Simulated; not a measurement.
Single-point calculation of CH5BrSSi

CH5BrSSi, computed with RKS PBE0-D4/def2-TZVPP.

The geometry is the product side of a reaction. The reaction was set up to form Br2–H4 and to break Si1–Br2 and S3–H4 (atoms counted from 1 in the order of the input); sticks are drawn by distance alone. The geometry comes from this level: PBE0-D4/def2-TZVP.

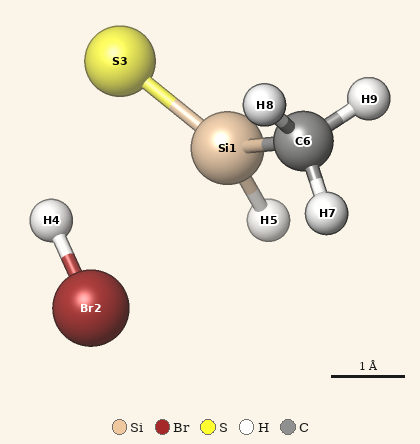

Fig. 1: The structure as given in the input (ball-and-stick view, seen at a tilt; atoms are numbered from 1 in the order of the input). Bond lengths as drawn: Br–H 1.44 Å, C–H 1.09 to 1.10 Å, C–Si 1.85 Å, H–Si 1.49 Å and S–Si 1.96 Å.

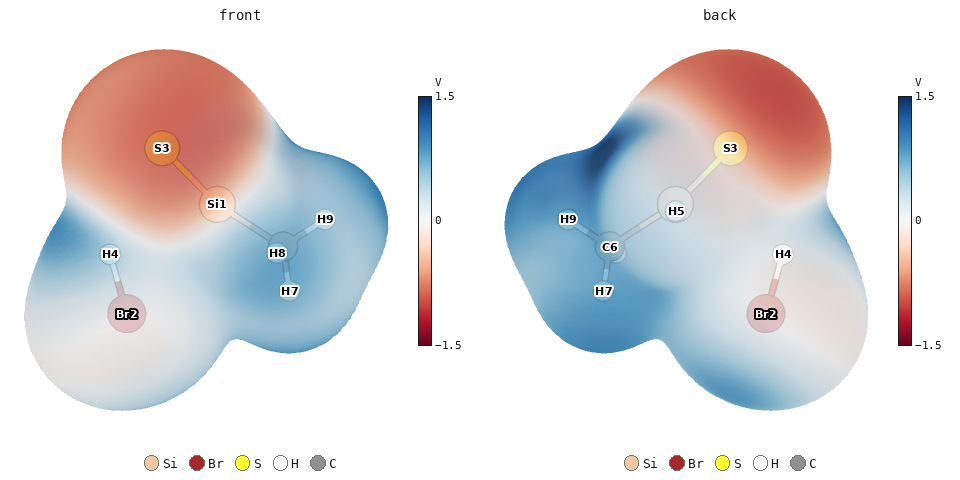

Fig. 2: The molecular electrostatic potential painted on the density surface at 0.001 e/bohr³, seen face on and from behind; the colour scale runs from red (negative) to blue (positive).

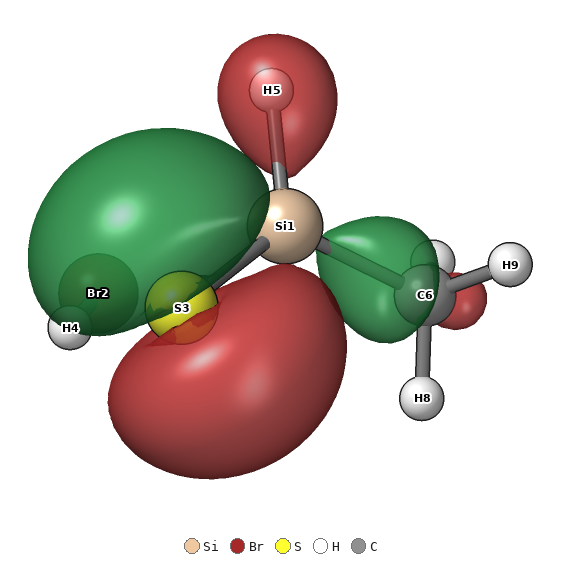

Fig. 3: The HOMO at ±0.1 Å⁻³ᐟ² (green and red are the two phases), seen from the side. Its energy is −6.88 eV.

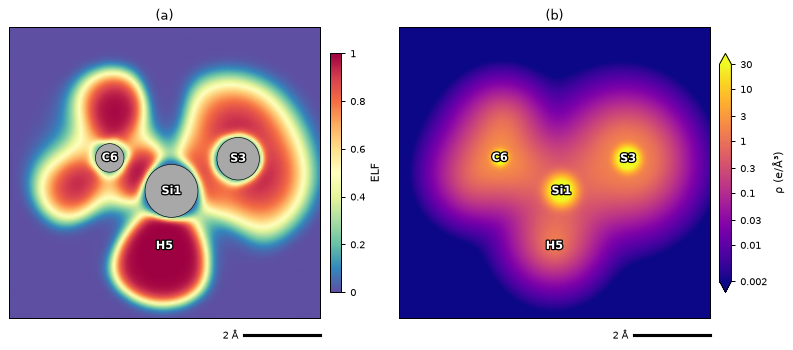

Fig. 4: (a) ELF; (b) total electron density on the plane of atoms S3, Si1 and C6. Grey discs, where drawn, cover atomic cores. C–Si (1.85 Å): ρ at the midpoint is about 1 e/Å³; the ELF peaks at about 0.95 between the atoms, which marks a covalent bond. Si–H (1.49 Å): ρ at the midpoint is about 0.83 e/Å³; the ELF climbs to about 1 towards the hydrogen, as it does in any bond to H.

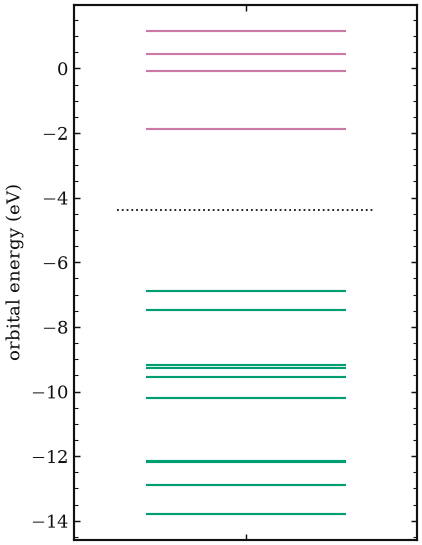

Fig. 5: Orbital energies near the frontier; the dotted line parts filled from empty levels, and levels within 0.02 eV of each other stand side by side. Highest filled −6.88 eV, lowest empty −1.88 eV, 5.00 eV apart.

The input that produced these results follows, with the program's output.

The input
```yaml
crystal:
  periodic: [false, false, false]
  atoms:
    - {symbol: Si, position_ang: [-0.679066, 0.494635, -0.125223]}
    - {symbol: Br, position_ang: [1.060035, -0.843168, -2.306676]}
    - {symbol: S, position_ang: [-2.281233, -0.517275, -0.614814]}
    - {symbol: H, position_ang: [-0.335870, -1.173108, -2.185880]}
    - {symbol: H, position_ang: [-0.353520, 1.818989, -0.715043]}
    - {symbol: C, position_ang: [0.477837, 0.103388, 1.266105]}
    - {symbol: H, position_ang: [1.500957, 0.391926, 1.015994]}
    - {symbol: H, position_ang: [0.439553, -0.956049, 1.520019]}
    - {symbol: H, position_ang: [0.171206, 0.680663, 2.145518]}
basis:
  gaussian: {orbitals: def2-TZVPP}
hamiltonian: {xc: pbe0, dispersion: d4}
output: {orbitals: {seedname: orbitals}}
```

Launch command:
```bash
dft run in.yaml --threads 8 --pin off --events-out ev --progress --plain --max-ram 19148MiB
```

Output
```
Functional definition: PBE0
  name "PBE0"
  cite "Adamo & Barone, J. Chem. Phys. 110, 6158 (1999) doi:10.1063/1.478522"
  cite "Perdew, Burke & Ernzerhof, Phys. Rev. Lett. 77, 3865 (1996) doi:10.1103/PhysRevLett.77.3865"
  parent pbe
  parameter a = 0.25
  parameter kappa = 0.804
  parameter beta = 0.06672455060314922
  exchange = (1 - a)*pbe_x(kappa = kappa, mu = beta*pi^2/3) + a*exact_x
  correlation = pbe_c(beta = beta)
1494 factors; their error is unknown
mean field evaluation 1: about -89857.0184 eV, gradient 5.0e1 eV
mean field evaluation 2: about -89855.4318 eV, gradient 5.2e1 eV
mean field evaluation 4: about -89862.5842 eV, gradient 2.3e0 eV
mean field evaluation 8: about -89862.5954 eV, gradient 1.8e-2 eV
mean field evaluation 16: about -89863.0523 eV, gradient 1.4e-4 eV
mean field -89863.05234301 eV, -3302.4062622412 hartree, gradient 2.3e-5 eV, S^2 0.000000; 0 other end points of the search recorded, 0 dependent functions left out
reference -89863.05237337 eV, -3302.4062633567 hartree; 38, 38 occupied and 195, 195 virtual orbitals, 1494 factors
Total energy: -89863.26856363 eV, -3302.4142082021 hartree
```

Summary

```csv
quantity,value
outcome,converged
total energy,−89863.2686 eV
mean-field energy,−89863.0524 eV
dispersion energy,−0.2162 eV
SCF solution under orbital rotations,stable
HOMO,−6.88 eV
LUMO,−1.88 eV
hardware,"8 threads of Arm Neoverse V1, 23 GiB of memory available, shared host"
wall time,2.2 s (CPU time 15 s)
peak memory,0.7 GiB
```
